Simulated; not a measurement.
**Sensitivity of the G0W0 gap of KMgF3 (Pm-3m)**

A base run on KMgF3 (Pm-3m), then changed inputs.

Main program and level: unnamed code; G0W0 on PBE, plane waves, PAW; PAW set soft_1.

## 1. Starting point

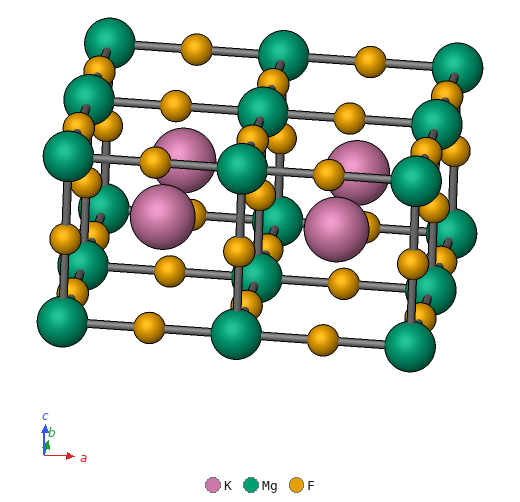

The starting structure, seen slightly off an axis (potassium pink, magnesium teal, fluorine orange). 2×2×1 cells are drawn. Some periodic images of atoms are drawn too.

The cell and positions come from the Crystallography Open Database and are kept as given unless a step says otherwise.

## 2. The base run: 4×4×4 mesh, 189 empty bands, screening to 120 eV, PAW set soft_1 files

Now the one-shot GW correction: screening in the RPA, then the self-energy of the levels asked for. This step takes PAW set soft_1 files.

input.yaml

```yaml
crystal:
  lattice:
    - [3.9859, 0.0, 0.0]
    - [0.0, 3.9859, 0.0]
    - [0.0, 0.0, 3.9859]
  atoms:
    - { symbol: K, position: [0.5, 0.5, 0.5] }
    - { symbol: Mg, position: [0.0, 0.0, 0.0] }
    - { symbol: F, position: [0.5, 0.0, 0.0] }
    - { symbol: F, position: [0.0, 0.5, 0.0] }
    - { symbol: F, position: [0.0, 0.0, 0.5] }
kpoints:
  mp_grid: { grid: [4, 4, 4] }
hamiltonian:
  xc: pbe
  pseudopotentials: { kind: paw, paw: { folder: soft_1 } }
scf:
  occupations: { method: fixed }
gw:
  n_empty_bands: 189
  ecut_chi: 120
  qp_bands: [v2, c2]
  qp_kpoints: band_edges
  screening: { model: contour_deformation }
```

On the command line:

```sh
$ dft run input.yaml --threads 2 --pin off --max-ram 92160MiB --backend cuda --events-out ev --progress --plain --runs-dir out --devices 1 --max-vram 13GiB
```

Numbers of over 12 decimals in the logs are rounded to 6 here.

Log:

```text
GPUs: using 1 of 1 available (devices: 1).
Engine: dft, x86_64-unknown-linux-gnu
Pseudopotentials: kind: paw
Pseudopotential: K, paw, valence charge 9, recommended cutoff 420 eV (normal), soft_1/K.paw
Pseudopotential: Mg, paw, valence charge 10, recommended cutoff 420 eV (normal), soft_1/Mg.paw
Pseudopotential: F, paw, valence charge 7, recommended cutoff 420 eV (normal), soft_1/F.paw
Functional definition: PBE
  parameter kappa = 0.804
  parameter beta = 0.066725
  exchange = pbe_x(kappa = kappa, mu = beta*pi^2/3)
  correlation = pbe_c(beta = beta)
device memory: the entry about to start is reckoned to put 0.6 GiB on a device that reports 62.2 GiB free (of which the cap on the GPU budget leaves the run 13.0 GiB)
GPU FFT provider: cuFFT
GPU libraries: cuBLAS 13.8.2, cuFFT 12.4.0, cuSOLVER 12.3.4
Crystal: 5 atoms, lattice volume = 63.326 Å³
Basis set: ecut = 420 eV, 1237 PW (Γ)
Bands: 25, of which v1, the nominal top of the filled ones, is band 20 counted from 1 (19 counted from 0)
Symmetry: 48 space group operations
Space group: Pm-3m (ITA 221), of the structure as read, at distance tolerance 4.0e-5 Å
k-points: 10 of 64
Non-local potential: K, projectors of the file, l = 0: 3, l = 1: 2, l = 2: 2
Non-local potential: Mg, projectors of the file, l = 0: 3, l = 1: 2, l = 2: 1
Non-local potential: F, projectors of the file, l = 0: 2, l = 1: 2, l = 2: 1
PAW form: soft (Blöchl's): semilocal exchange-correlation on the pseudo side does not see the compensation charge
PAW one-centre angular grid: K, 110 points (default); XC on 64 Gauss nodes
PAW one-centre angular grid: Mg, 110 points (default); XC on 64 Gauss nodes
PAW one-centre angular grid: F, 110 points (default); XC on 64 Gauss nodes
Initial density: superposition of atomic densities (chi_scale 0.1, normalization cell, long waves kept (reshape's long-wave potential 0.00 eV rms))
Initial wavefunctions: pseudopotential atomic-orbital guess
GPU buffer pool allocated for 19683 grid points (all kernels)
GPU transforms: local potential and band sums: pruned to the plane-wave sphere, on 27×27×27
Functional: x = pbe(κ = 0.804, μ = 0.219515), c = pbe(β = 0.066725)
SCF iter   1: F=—  HF=-5897.934082 eV  |F-HF|=—  |Δ(HF+E_count)|=         —  Δρ=1.38e-1  dr2=9.73e0  ethr=3.10e-3  ⟨swp⟩=4.0  Hψ=1100  notcnv=0  defer=14
preconditioner: auto → Resta (q_TF=auto, 2.527 Å⁻¹)  ε∞=3.6  [insulator: Δε(μ)=4.860 eV  Ē_g=15.867 eV  n_scr=18 (ndim 8)  ℏωp=25.6 eV  f_vac=0.000  ε∞_Penn≈3.6]
SCF iter   2: F=—  HF=-5895.012631 eV  |F-HF|=—  |Δ(HF+E_count)|=    2.92e0  Δρ=4.81e-2  dr2=1.22e0  ethr=3.10e-3  ⟨swp⟩=3.1  Hψ=593  notcnv=0  defer=23
SCF iter   3: F=—  HF=-5894.765576 eV  |F-HF|=—  |Δ(HF+E_count)|=   2.47e-1  Δρ=2.09e-2  dr2=3.30e-1  ethr=3.05e-3  ⟨swp⟩=3.0  Hψ=540  notcnv=0  defer=14
[...]
NSCF: frozen V_eff on 10 k-points
G₀W₀ screening: q 1/10
[... further progress lines ...]
SCF converged after 8 iterations
Free energy (F): -5894.704414 eV
Harris-Foulkes:  -5894.704414 eV  (|F-HF|=2.02e-8)
Internal energy: -5894.704414 eV  (E = F + TS)
E sigma→0 (E₀):  -5894.704414 eV
Fermi energy:    2.822569 eV
--- Per-component energies (eV) ---
  E_band       = -501.006003
  E_kinetic    = 925.286130
  E_local      = -3841.534555  (includes V_loc(G=0)·N_el)
  E_nonlocal   = 468.976609
  E_hartree    = 1369.488562
  E_xc         = -396.727617
  E_vxc        = -500.781031  (∫ρ·V_xc dr)
  E_paw        = -1698.557859  (= ΣΔE_a)
  E_vpaw       = -291.933820  (= ΣTr[D̂ρ^β])
  E_aug_tail   = 0.001871  (compensation charges beyond the density's cutoff)
  E_ewald      = -2721.637555
  E_smearing   = -0.000000  (= −TS)
  E_closure    = 0.000000  (closes the sum)
  Σ components = -5894.704414   (vs F -5894.704414, Δ=0.00e0)
--- Band table (eV; the first three rows and the last of 10) ---
  k-point 0: bands = [... 16 lower, 2.1982, 2.5020, 2.5020, 2.5020, 10.1564, 12.9138, 12.9138, 15.0379, ... 1 higher]
  k-point 1: bands = [... 16 lower, 2.0846, 2.0846, 2.3972, 2.3972, 11.1709, 13.4064, 13.4736, 15.2940, ... 1 higher]
  k-point 2: bands = [... 16 lower, 1.9636, 1.9636, 2.2949, 2.2949, 12.9551, 13.2981, 13.9407, 15.6006, ... 1 higher]
  k-point 9: bands = [... 16 lower, 1.7167, 2.8226, 2.8226, 2.8226, 13.2845, 13.2845, 13.2845, 16.7871, ... 1 higher]
--- G₀W₀: contour deformation, 6 samples at zero and on the imaginary axis and 2 off it, 64 q-points, 189 empty bands' worth ---
  eigenvalues of the whole cell's RPA ε∞ on this k-mesh (on a slab, of 1 + 4πα/V) = 2.0114, 2.0114, 2.0114; static W/v taken at q = 0 is 0.497164
  bands read: the sum over 209 bands ends inside a degenerate multiplet in 2 slots, whose members it reads at an even weight; the widest, k=9: bands 208 to 210 (counted from 1) at 2/3 each
  gw.qp_kpoints: band_edges: 10 of 10 stored k-points solved, in 1 pass; an edge of the gap read off the rows below is read off those points alone
    ik  band        ε_KS         Σx   Σc(E_QP)       V_xc       Z   E_QP_lin       E_QP  E_QP is
     0    19      2.5020   -31.8158     5.3429   -24.0067  0.8133    -0.0160     0.0358  root
     0    20      2.5020   -31.8158     5.3429   -24.0067  0.8133    -0.0160     0.0358  root
     0    21     10.1564    -7.2035    -3.2941   -11.8817  0.8910    11.5482    11.5406  root
     0    22     12.9138    -5.0359    -3.4613   -10.4619  0.8909    14.8965    14.8785  root
     1    19      2.3972   -31.6275     5.3575   -23.7754  0.8128    -0.1513    -0.0974  root
     1    20      2.3972   -31.6275     5.3575   -23.7754  0.8128    -0.1513    -0.0974  root
     1    21     11.1709    -8.1451    -3.2350   -12.9044  0.8854    12.7049    12.6952  root
     1    22     13.4064    -5.8786    -3.4533   -11.4573  0.8863    15.5540    15.5318  root
[...]
9    19      2.8226   -32.0704     5.4613   -24.1569  0.8115     0.3186     0.3703  root
     9    20      2.8226   -32.0704     5.4613   -24.1569  0.8115     0.3186     0.3703  root
     9    21     13.2845    -6.2326    -3.5757   -11.9028  0.8872    15.4001    15.3791  root
     9    22     13.2845    -6.2326    -3.5757   -11.9028  0.8872    15.4001    15.3791  root
```

It took 16 s on 1 × NVIDIA H100 80GB HBM3 (shared by 6 runs) with 2 threads of AMD EPYC 7R13 (Zen 3), shared host; peak memory 1.1 GiB; 8.5 s of CPU time.

In the SCF lines HF is the Harris–Foulkes energy and dr2 the Hartree energy of the density residual, in eV; the loop may stop once dr2 is under the threshold and the program's other checks hold. Hψ counts applications of the Hamiltonian.

Numbers from this step:

```yaml
bands_summed: 209
rpa_eps_infinity_on_this_mesh_eigenvalues: 2.011, 2.011, 2.011
plane_waves_in_the_screening_matrix: 179
q_points_in_the_mesh: 64
g0w0_gap_on_the_mesh: 11.17 eV
k_of_the_valence_top: -0.5, -0.5, -0.5
k_of_the_conduction_bottom: 0, 0, 0
starting_gap_on_the_mesh: 7.334 eV
z_at_the_valence_top: 0.8115
z_at_the_conduction_bottom: 0.8910
least_direct_g0w0_gap_on_the_computed_points: 11.50 eV
```

The gap on the mesh goes from 7.33 eV to 11.17 eV, a correction of +3.84 eV. Between the two edge states, bare exchange in place of the xc potential would open the gap by 12.59 eV, and correlation takes back 8.76 eV.

## 3. Variant: low screening cutoff

Edit input.yaml of step 2 so:

```diff
@@ -20,3 +20,3 @@
   n_empty_bands: 189
-  ecut_chi: 120
+  ecut_chi: 40
   qp_bands: [v2, c2]
```

Log:

```text
GPUs: using 1 of 1 available (devices: 1).
[...]
GPU FFT provider: cuFFT
GPU libraries: cuBLAS 13.8.2, cuFFT 12.4.0, cuSOLVER 12.3.4
Crystal: 5 atoms, lattice volume = 63.326 Å³
Basis set: ecut = 420 eV, 1237 PW (Γ)
Bands: 25, of which v1, the nominal top of the filled ones, is band 20 counted from 1 (19 counted from 0)
[... 1 set-up line as in the run before ...]
[...]
k-points: 10 of 64
[...]
GPU buffer pool allocated for 19683 grid points (all kernels)
[...]
SCF iter   1: F=—  HF=-5897.934082 eV  |F-HF|=—  |Δ(HF+E_count)|=         —  Δρ=1.38e-1  dr2=9.73e0  ethr=3.10e-3  ⟨swp⟩=4.0  Hψ=1100  notcnv=0  defer=14
[...]
SCF iter   8: F=-5894.704414 eV  HF=-5894.704414 eV  |F-HF|=2.02e-8  |Δ(HF+E_count)|=   8.34e-7  Δρ=4.99e-6  dr2=1.54e-8  ethr=2.50e-10  ⟨swp⟩=9.2  Hψ=1117  notcnv=0
SCF 1 converged in 8 iterations: F = -5894.704414 eV  dr2 = 1.54e-8
[...]
NSCF: frozen V_eff on 10 k-points, pencils in batches of 32, up to order 100
[...]
NSCF: frozen V_eff on 10 k-points
G₀W₀ screening: q 1/10
[... further progress lines ...]
SCF converged after 8 iterations
Free energy (F): -5894.704414 eV
[...]
Internal energy: -5894.704414 eV  (E = F + TS)
E sigma→0 (E₀):  -5894.704414 eV
Fermi energy:    2.822569 eV
[...]
--- Band table (eV; the first three rows and the last of 10) ---
  k-point 0: bands = [... 16 lower, 2.1982, 2.5020, 2.5020, 2.5020, 10.1564, 12.9138, 12.9138, 15.0379, ... 1 higher]
  k-point 1: bands = [... 16 lower, 2.0846, 2.0846, 2.3972, 2.3972, 11.1709, 13.4064, 13.4736, 15.2940, ... 1 higher]
  k-point 2: bands = [... 16 lower, 1.9636, 1.9636, 2.2949, 2.2949, 12.9551, 13.2981, 13.9407, 15.6006, ... 1 higher]
  k-point 9: bands = [... 16 lower, 1.7167, 2.8226, 2.8226, 2.8226, 13.2845, 13.2845, 13.2845, 16.7871, ... 1 higher]
[...]
0    19      2.5020   -31.8158     4.8291   -24.0067  0.8326    -0.5592    -0.4780  root
     0    20      2.5020   -31.8158     4.8291   -24.0067  0.8326    -0.5592    -0.4780  root
     0    21     10.1564    -7.2035    -3.4867   -11.8817  0.8935    11.3538    11.3480  root
     0    22     12.9138    -5.0359    -3.5029   -10.4619  0.8923    14.8547    14.8369  root
     1    19      2.3972   -31.6275     4.8489   -23.7754  0.8318    -0.6899    -0.6060  root
     1    20      2.3972   -31.6275     4.8489   -23.7754  0.8318    -0.6899    -0.6060  root
     1    21     11.1709    -8.1451    -3.4345   -12.9044  0.8895    12.5033    12.4957  root
     1    22     13.4064    -5.8786    -3.5001   -11.4573  0.8892    15.5069    15.4851  root
[...]
9    19      2.8226   -32.0704     4.9073   -24.1569  0.8315    -0.2670    -0.1837  root
     9    20      2.8226   -32.0704     4.9073   -24.1569  0.8315    -0.2670    -0.1837  root
     9    21     13.2845    -6.2326    -3.6301   -11.9028  0.8895    15.3451    15.3246  root
     9    22     13.2845    -6.2326    -3.6301   -11.9028  0.8895    15.3451    15.3246  root
```

Wall time 4.9 s (1 × NVIDIA H100 80GB HBM3 (shared by 6 runs) with 2 threads); peak memory 1.1 GiB.

Against the base:

| setting | base | variant |
| --- | --- | --- |
| screening cutoff (eV) | 120 | 40 |

| quantity | variant | base |
| --- | --- | --- |
| starting gap on the mesh | 7.334 | 7.334 |
| G0W0 gap on the mesh | 11.532 | 11.170 |
| least direct G0W0 gap on the computed points | 11.826 | 11.505 |
| Z at the valence top | 0.832 | 0.812 |
| Z at the conduction bottom | 0.894 | 0.891 |

## 4. Variant: all filled levels at the zone centre

Edit input.yaml of step 3 so:

```diff
@@ -19,6 +19,6 @@
 gw:
-  n_empty_bands: 189
-  ecut_chi: 40
-  qp_bands: [v2, c2]
-  qp_kpoints: band_edges
+  n_empty_bands: 143
+  ecut_chi: 100
+  qp_bands: [lowest, c2]
+  qp_kpoints: [[0, 0, 0]]
   screening: { model: contour_deformation }
```

Log:

```text
GPUs: using 1 of 1 available (devices: 1).
[...]
GPU FFT provider: cuFFT
GPU libraries: cuBLAS 13.8.2, cuFFT 12.4.0, cuSOLVER 12.3.4
Crystal: 5 atoms, lattice volume = 63.326 Å³
Basis set: ecut = 420 eV, 1237 PW (Γ)
Bands: 25, of which v1, the nominal top of the filled ones, is band 20 counted from 1 (19 counted from 0)
[... 1 set-up line as in the run before ...]
[...]
k-points: 10 of 64
[...]
GPU buffer pool allocated for 19683 grid points (all kernels)
[...]
SCF iter   1: F=—  HF=-5897.934082 eV  |F-HF|=—  |Δ(HF+E_count)|=         —  Δρ=1.38e-1  dr2=9.73e0  ethr=3.10e-3  ⟨swp⟩=4.0  Hψ=1100  notcnv=0  defer=14
[...]
SCF iter   8: F=-5894.704414 eV  HF=-5894.704414 eV  |F-HF|=2.02e-8  |Δ(HF+E_count)|=   8.34e-7  Δρ=4.99e-6  dr2=1.54e-8  ethr=2.50e-10  ⟨swp⟩=9.2  Hψ=1117  notcnv=0
SCF 1 converged in 8 iterations: F = -5894.704414 eV  dr2 = 1.54e-8
[...]
G₀W₀ screening: q 1/10
[... further progress lines ...]
SCF converged after 8 iterations
Free energy (F): -5894.704414 eV
[...]
Internal energy: -5894.704414 eV  (E = F + TS)
E sigma→0 (E₀):  -5894.704414 eV
Fermi energy:    2.822569 eV
[...]
--- Band table (eV; the first three rows and the last of 10) ---
  k-point 0: bands = [... 16 lower, 2.1982, 2.5020, 2.5020, 2.5020, 10.1564, 12.9138, 12.9138, 15.0379, ... 1 higher]
  k-point 1: bands = [... 16 lower, 2.0846, 2.0846, 2.3972, 2.3972, 11.1709, 13.4064, 13.4736, 15.2940, ... 1 higher]
  k-point 2: bands = [... 16 lower, 1.9636, 1.9636, 2.2949, 2.2949, 12.9551, 13.2981, 13.9407, 15.6006, ... 1 higher]
  k-point 9: bands = [... 16 lower, 1.7167, 2.8226, 2.8226, 2.8226, 13.2845, 13.2845, 13.2845, 16.7871, ... 1 higher]
[...]
`?` marks the rows in doubt; gw_qp.tsv's column doubts and the gw_qp event give each row's grounds
[...]
0     1    -67.9410   -61.1480    10.9289   -38.4089  0.9035   -83.3013   -79.7512  root ?
     0     2    -34.7043   -52.7459     7.4414   -37.2021  0.8599   -43.5746   -42.8066  root ?
     0     3    -34.7043   -52.7459     7.4414   -37.2021  0.8599   -43.5746   -42.8066  root ?
     0     4    -34.7043   -52.7459     7.4414   -37.2021  0.8599   -43.5746   -42.8066  root ?
     0     5    -22.8179   -35.7639    10.3240   -23.4967  0.6592   -24.8569   -24.7610  root
     0     6    -17.2868   -39.0198     9.7350   -24.8693  0.6949   -21.0087   -21.7024  root ?
     0     7    -16.6354   -39.8889     9.4696   -25.7830  0.6692   -20.2525   -21.2718  root ?
     0     8    -16.6354   -39.8889     9.4696   -25.7830  0.6692   -20.2525   -21.2718  root ?
     0     9     -6.3096   -27.8851     3.6483   -20.9331  0.8461    -9.7002    -9.6133  root
     0    10     -6.3096   -27.8851     3.6483   -20.9331  0.8461    -9.7002    -9.6133  root
     0    11     -6.3096   -27.8851     3.6483   -20.9331  0.8461    -9.7002    -9.6133  root
     0    12      0.4258   -29.6409     5.3243   -21.5419  0.8111    -2.4277    -2.3489  root
     0    13      0.4258   -29.6409     5.3243   -21.5419  0.8111    -2.4277    -2.3489  root
     0    14      0.4258   -29.6409     5.3243   -21.5419  0.8111    -2.4277    -2.3489  root
     0    15      2.1982   -31.2005     5.5081   -23.1405  0.8116    -0.4136    -0.3537  root
[...]
0    19      2.5020   -31.8158     5.3776   -24.0067  0.8150     0.0201     0.0705  root
     0    20      2.5020   -31.8158     5.3776   -24.0067  0.8150     0.0201     0.0705  root
     0    21     10.1564    -7.2035    -3.2905   -11.8817  0.8916    11.5519    11.5442  root
     0    22     12.9138    -5.0359    -3.4188   -10.4619  0.8912    14.9400    14.9209  root
```

Wall time 9.4 s (1 × NVIDIA H100 80GB HBM3 (shared by 6 runs) with 2 threads); peak memory 1.1 GiB.

Absolute levels on the run's own zero. QP, by row:

| k index | band | KS (eV) | Sigma_x (eV) | Sigma_c (eV) | Vxc (eV) | Z | QP linearised (eV) | QP (eV) | source | doubts |
| --- | --- | --- | --- | --- | --- | --- | --- | --- | --- | --- |
| 0 | 1 | -67.94 | -61.15 | 10.93 | -38.41 | 0.9035 | -83.3 | -79.75 | root | energies_apart |
| 0 | 2 | -34.7 | -52.75 | 7.441 | -37.2 | 0.8599 | -43.57 | -42.81 | root | energies_apart |
| 0 | 3 | -34.7 | -52.75 | 7.441 | -37.2 | 0.8599 | -43.57 | -42.81 | root | energies_apart |
| 0 | 4 | -34.7 | -52.75 | 7.441 | -37.2 | 0.8599 | -43.57 | -42.81 | root | energies_apart |
| 0 | 5 | -22.82 | -35.76 | 10.32 | -23.5 | 0.6592 | -24.86 | -24.76 | root |  |
| 0 | 6 | -17.29 | -39.02 | 9.735 | -24.87 | 0.6949 | -21.01 | -21.7 | root | energies_apart |
| 0 | 7 | -16.64 | -39.89 | 9.47 | -25.78 | 0.6692 | -20.25 | -21.27 | root | energies_apart |
| 0 | 8 | -16.64 | -39.89 | 9.47 | -25.78 | 0.6692 | -20.25 | -21.27 | root | energies_apart |
| 0 | 9 | -6.31 | -27.89 | 3.648 | -20.93 | 0.8461 | -9.7 | -9.613 | root |  |
| 0 | 10 | -6.31 | -27.89 | 3.648 | -20.93 | 0.8461 | -9.7 | -9.613 | root |  |
| 0 | 11 | -6.31 | -27.89 | 3.648 | -20.93 | 0.8461 | -9.7 | -9.613 | root |  |
| 0 | 12 | 0.4258 | -29.64 | 5.324 | -21.54 | 0.8111 | -2.428 | -2.349 | root |  |
| 0 | 13 | 0.4258 | -29.64 | 5.324 | -21.54 | 0.8111 | -2.428 | -2.349 | root |  |
| 0 | 14 | 0.4258 | -29.64 | 5.324 | -21.54 | 0.8111 | -2.428 | -2.349 | root |  |
| 0 | 15 | 2.198 | -31.2 | 5.508 | -23.14 | 0.8116 | -0.4136 | -0.3537 | root |  |
| 0 | 16 | 2.198 | -31.2 | 5.508 | -23.14 | 0.8116 | -0.4136 | -0.3537 | root |  |
| 0 | 17 | 2.198 | -31.2 | 5.508 | -23.14 | 0.8116 | -0.4136 | -0.3537 | root |  |
| 0 | 18 | 2.502 | -31.82 | 5.378 | -24.01 | 0.815 | 0.0201 | 0.0705 | root |  |
| 0 | 19 | 2.502 | -31.82 | 5.378 | -24.01 | 0.815 | 0.0201 | 0.0705 | root |  |
| 0 | 20 | 2.502 | -31.82 | 5.378 | -24.01 | 0.815 | 0.0201 | 0.0705 | root |  |
| 0 | 21 | 10.16 | -7.204 | -3.291 | -11.88 | 0.8916 | 11.55 | 11.54 | root |  |
| 0 | 22 | 12.91 | -5.036 | -3.419 | -10.46 | 0.8912 | 14.94 | 14.92 | root |  |

Against the base:

| setting | base | variant |
| --- | --- | --- |
| empty bands | 189 | 143 |
| screening cutoff (eV) | 120 | 100 |
| levels asked | v2 to c2 | lowest to c2 |
| points asked | band edges | [[0, 0, 0]] |

## 5. Summary of results

| Quantity | Value |
| --- | --- |
| base | 11.17 eV, 16 s |
| low screening cutoff | 11.53 eV, 4.9 s |
| all filled levels at the zone centre | direct gap at the listed points 11.47 eV, 9.4 s |

Low screening cutoff: the gap moves by +0.36 eV and the time by a factor of 0.31; such settings are too crude to quote. All filled levels at the zone centre: only the listed points were computed; the least direct gap there is 11.47 eV, with empty bands, screening cutoff, levels asked and points asked changed against the base. All runs here use a coarse mesh and modest cutoffs; they test settings and are not final values. The 4×4×4 mesh is coarse for this cell (its supercell is 16 Å along the shortest edge). The RPA ε∞ on it, from the PBE start, is 2.01; such meshes misread the long-range screening, most where the gap is narrow. This is the ideal cubic cell; many perovskites, halides above all, are cubic only on average, and local tilts or off-centring can widen the gap.

[Paths, hosts, dates, memory and timing lines, banners, echoed tables and standing remarks are left out of the program output.]

[Logs are printed without paths, hosts, clocks, repeated set-up lines and the standing remarks that a program may print on its own settings, such as how far it seeks lower states.]

[Runs of the session that timed out or met a known fault of the program may be left out.]

[Cells called generated may have been cut or substituted from an entry of the Crystallography Open Database or the Materials Project.]

[Hosts, paths, dates, database ids (printed as entryN), source tags and the programs' standing remarks are cut or masked in the printed files.]
